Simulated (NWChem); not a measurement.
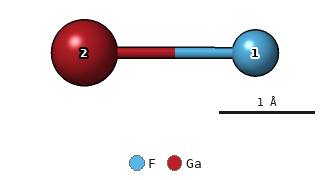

*The structure (ball-and-stick view, seen on its broad side; atoms are numbered from 1 in the order of the input). Sticks mark near contacts.*

## Property calculation, with input and output: GaF (part 1 of 3)

- system: GaF, SMILES [F][Ga]
- method: BLYP/6-311G, RKS, COSMO-KS solvent benzene (NWChem 7.3.0)

The geometry comes from this level: GFN2-xTB.

## Input
```
start fga
title "FGa properties"
memory total 2200 mb

geometry units bohr noautosym nocenter noautoz
  F   0.00000000  0.00000000  0.00000000
  Ga  0.00000000  0.00000000  3.39990076
end

basis "ao basis" spherical
  * library 6-311G
end

cosmo
  solvent benzene
  do_cosmo_ks true
end

dft
  xc becke88 lyp
  grid medium
  maxiter 100
end

property
  electrondensity
  esp
  moldenfile
  molden_norm janpa
end

task dft property
```

Hardware: 1 thread of Intel Xeon (Granite Rapids), 160 GiB of memory available, shared host.

Launch command:
```bash
nwchem fga.nw > fga.out
```

## The program's output
```
Northwest Computational Chemistry Package (NWChem) 7.3.0
             --------------------------------------------------------

           Job information
           ---------------

    nwchem branch   = 7.3.0
    use scalapack   = T
    input           = fga.nw
    prefix          = fga.
    data base       = ./fga.db
    status          = startup
    nproc           =        1

           Memory information
           ------------------

    heap     =     72089596 doubles =      550.0 Mbytes
    stack    =     72089601 doubles =      550.0 Mbytes
    global   =    144179200 doubles =     1100.0 Mbytes (distinct from heap & stack)
    total    =    288358397 doubles =     2200.0 Mbytes
    verify   = yes
    hardfail = no

           Directory information
           ---------------------

  0 permanent = .
  0 scratch   = .

                                NWChem Input Module
                                -------------------

                                  FGa properties
                                  --------------

                             Geometry "geometry" -> ""
                             -------------------------

 Output coordinates in a.u. (scale by  1.000000000 to convert to a.u.)

  No.       Tag          Charge          X              Y              Z
 ---- ---------------- ---------- -------------- -------------- --------------
    1 F                    9.0000     0.00000000     0.00000000     0.00000000
    2 Ga                  31.0000     0.00000000     0.00000000     3.39990076

      Atomic Mass
      -----------

      F                 18.998400
      Ga                68.925700

 Effective nuclear repulsion energy (a.u.)      82.0612187516

            Nuclear Dipole moment (a.u.)
            ----------------------------
        X                 Y               Z
 ---------------- ---------------- ----------------
     0.0000000000     0.0000000000   105.3969235600

            XYZ format geometry
            -------------------
     2
 geometry
 F                     0.00000000     0.00000000     0.00000000
 Ga                    0.00000000     0.00000000     1.79915013

 ==============================================================================
                                internuclear distances
 ------------------------------------------------------------------------------
       center one      |      center two      | atomic units |       a.u.
 ------------------------------------------------------------------------------
    2 Ga               |   1 F                |     3.39990  |     3.39990
 ------------------------------------------------------------------------------
                         number of included internuclear distances:          1
 ==============================================================================

 Summary of "ao basis" -> "" (spherical)
 ------------------------------------------------------------------------------
       Tag                 Description            Shells   Functions and Types
 ---------------- ------------------------------  ------  ---------------------
 *                           6-311G                   on all atoms

                              NWChem Property Module
                              ----------------------

                                  FGa properties

  itol2e modified to match energy
  convergence criterion.

                                 NWChem DFT Module
                                 -----------------

                                  FGa properties

                      Basis "ao basis" -> "ao basis" (spherical)
                      -----
  [basis functions not shown]

 Summary of "ao basis" -> "ao basis" (spherical)
 ------------------------------------------------------------------------------
       Tag                 Description            Shells   Functions and Types
 ---------------- ------------------------------  ------  ---------------------
 F                           6-311G                  7       13   4s3p
 Ga                          6-311G                 17       39   8s7p2d

 Summary of "ao basis" -> "ao basis" (spherical)
 ------------------------------------------------------------------------------
       Tag                 Description            Shells   Functions and Types
 ---------------- ------------------------------  ------  ---------------------
 F                           6-311G                  7       13   4s3p
 Ga                          6-311G                 17       39   8s7p2d

 in cosmo_initialize ...
 calling solv_data for solv:benzene

 solvent parameters
 solvname_short: benzene
 solvname_long:  benzene
 dielec:        2.2706

          ---------------
          -cosmo- solvent
          ---------------
 SES surface, doi: 10.1002/jcc.540151009, ??
 dielectric constant -eps-     =   2.27
 screen = (eps-1)/(eps+1/2)    =   0.45860
 surface charge correction     = scale

  solvent excluded surface
 --------------------------

 ---------- ATOMIC COORDINATES (A.U.) ------------ VDWR(ANG.) --
     1    0.00000000    0.00000000    0.00000000     1.720
     2    0.00000000    0.00000000    3.39990076     2.223
 number of -cosmo- surface points =      345
 molecular surface =     73.983 angstrom**2
 molecular volume  =     56.408 angstrom**3
 G(cav/disp)       =      1.230 kcal/mol
 -lineq- algorithm             =   0
 solvent radius (ang.)         =   0.500
 atomic radii =
 --------------
    1  9.000  1.720
    2 31.000  2.223
 ...... end of -cosmo- initialization ......

  Caching 1-el integrals
  itol2e modified to match energy
  convergence criterion.

            General Information
            -------------------
          SCF calculation type: DFT
          Wavefunction type:  closed shell.
          No. of atoms     :     2
          No. of electrons :    40
           Alpha electrons :    20
            Beta electrons :    20
          Charge           :     0
          Spin multiplicity:     1
          Use of symmetry is: off; symmetry adaption is: off
          Maximum number of iterations: 100
          AO basis - number of functions:    52
                     number of shells:    24
          Convergence on energy requested:  1.00D-07
          Convergence on density requested:  1.00D-05
          Convergence on gradient requested:  5.00D-04

              XC Information
              --------------
                    Becke 1988 Exchange Functional  1.000
              Lee-Yang-Parr Correlation Functional  1.000

             Grid Information
             ----------------
          Grid used for XC integration:  fine
          Radial quadrature: Mura-Knowles
          Angular quadrature: Lebedev.
          Tag              B.-S. Rad. Rad. Pts. Rad. Cut. Ang. Pts.
          ---              ---------- --------- --------- ---------
          F                   0.50       70           7.0       590
          Ga                  1.30      140           9.0       974
          Grid pruning is: on
          Number of quadrature shells:   210
          Spatial weights used:  Erf1

          Convergence Information
          -----------------------
          Convergence aids based upon iterative change in
          total energy or number of iterations.
          Levelshifting, if invoked, occurs when the
          HOMO/LUMO gap drops below (HL_TOL):  1.00D-02
          DIIS, if invoked, will attempt to extrapolate
          using up to (NFOCK): 10 stored Fock matrices.

                    Damping( 0%)  Levelshifting(0.5)       DIIS
                  --------------- ------------------- ---------------
          dE  on:    start            ASAP                start
          dE off:    2 iters        100 iters           100 iters

      Screening Tolerance Information
      -------------------------------
          Density screening/tol_rho:  1.00D-11
          AO Gaussian exp screening on grid/accAOfunc:  16
          CD Gaussian exp screening on grid/accCDfunc:  20
          XC Gaussian exp screening on grid/accXCfunc:  20
          Schwarz screening/accCoul:  1.00D-08

      Superposition of Atomic Density Guess
      -------------------------------------

 Sum of atomic energies:       -2022.57762048

      Non-variational initial energy
      ------------------------------

 Total energy =   -2022.443963
 1-e energy   =   -2988.103478
 2-e energy   =     883.598296
 HOMO         =      -0.330618
 LUMO         =       0.006929

   Time after variat. SCF:      0.2
   Time prior to 1st pass:      0.2

 Grid_pts file          = ./fga.gridpts.0
 Record size in doubles =  12289        No. of grid_pts per rec  =   3070
 Max. records in memory =     75        Max. recs in file   = *********

           Memory utilization after 1st SCF pass:
           Heap Space remaining (MW):       37.61            37609444
          Stack Space remaining (MW):       72.09            72089204

   convergence    iter        energy       DeltaE   RMS-Dens  Diis-err    time
 ---------------- ----- ----------------- --------- --------- ---------  ------
     COSMO gas phase
 d= 0,ls=0.0,diis     1  -2024.6793456466 -2.11D+03  4.27D-02  5.11D+00     0.4
 d= 0,ls=0.0,diis     2  -2021.1117765837  3.57D+00  4.01D-02  3.16D+01     0.6
 d= 0,ls=0.0,diis     3  -2024.6546276555 -3.54D+00  9.52D-03  1.66D+00     0.8
 d= 0,ls=0.0,diis     4  -2024.7816293573 -1.27D-01  3.41D-03  2.21D-01     1.0
 d= 0,ls=0.0,diis     5  -2024.7852496776 -3.62D-03  1.36D-03  9.02D-02     1.2
  Resetting Diis
 d= 0,ls=0.0,diis     6  -2024.7888562524 -3.61D-03  7.34D-04  7.77D-03     1.4
 d= 0,ls=0.0,diis     7  -2024.7896679056 -8.12D-04  5.31D-04  4.44D-04     1.6
 d= 0,ls=0.0,diis     8  -2024.7893914224  2.76D-04  3.94D-04  3.73D-03     1.8
 d= 0,ls=0.0,diis     9  -2024.7897056982 -3.14D-04  1.13D-05  2.02D-06     2.0
 d= 0,ls=0.0,diis    10  -2024.7897057754 -7.72D-08  3.92D-06  8.45D-08     2.2

           Memory utilization after 1st SCF pass:
           Heap Space remaining (MW):       37.61            37608036
          Stack Space remaining (MW):       72.09            72089204

   convergence    iter        energy       DeltaE   RMS-Dens  Diis-err    time
 ---------------- ----- ----------------- --------- --------- ---------  ------
     COSMO solvation phase
 d= 0,ls=0.0,diis     1  -2024.7935644993 -3.86D-03  1.07D-03  5.87D-04     2.5
 d= 0,ls=0.0,diis     2  -2024.7933819016  1.83D-04  3.54D-04  4.06D-03     2.8
 d= 0,ls=0.0,diis     3  -2024.7937562259 -3.74D-04  2.25D-04  2.00D-04     3.1
 d= 0,ls=0.0,diis     4  -2024.7937870719 -3.08D-05  2.65D-05  2.67D-06     3.4
 d= 0,ls=0.0,diis     5  -2024.7937873129 -2.41D-07  5.24D-06  6.95D-07     3.7
 d= 0,ls=0.0,diis     6  -2024.7937873382 -2.53D-08  2.50D-06  3.84D-08     4.0

         Total DFT energy =    -2024.793787338226
      One electron energy =    -2987.980277035821
           Coulomb energy =      966.862976092015
    Exchange-Corr. energy =      -85.641463101578
 Nuclear repulsion energy =       82.061218751573

             COSMO energy =       -0.096242044414

 Numeric. integr. density =       40.000000142308

     Total iterative time =      3.9s

                                   COSMO solvation results
                                   -----------------------

                 gas phase energy =     -2024.789705775387
                 sol phase energy =     -2024.793787338226
 (electrostatic) solvation energy =         0.004081562839 (    2.56 kcal/mol)

                       DFT Final Molecular Orbital Analysis
                       ------------------------------------

 Vector    1  Occ=2.000000D+00  E=-3.710039D+02
              MO Center=  1.3D-12,  1.2D-12,  1.8D+00, r^2= 9.2D-04
   Bfn.  Coefficient  Atom+Function         Bfn.  Coefficient  Atom+Function
  ----- ------------  ---------------      ----- ------------  ---------------
    15      0.660680  2 Ga s                 14      0.402582  2 Ga s

 Vector    2  Occ=2.000000D+00  E=-4.531431D+01
              MO Center=  4.3D-09,  4.3D-09,  1.8D+00, r^2= 1.6D-02
   Bfn.  Coefficient  Atom+Function         Bfn.  Coefficient  Atom+Function
  ----- ------------  ---------------      ----- ------------  ---------------
    17      0.565975  2 Ga s                 16      0.550887  2 Ga s
    15     -0.369275  2 Ga s                 14     -0.131553  2 Ga s
    18      0.059233  2 Ga s
```

Timing: the NWChem run behind this (2 atoms in its input) took 4.8 s (wall time) on one thread of Intel Xeon 6975P-C (Granite Rapids). The machine was shared with other jobs.
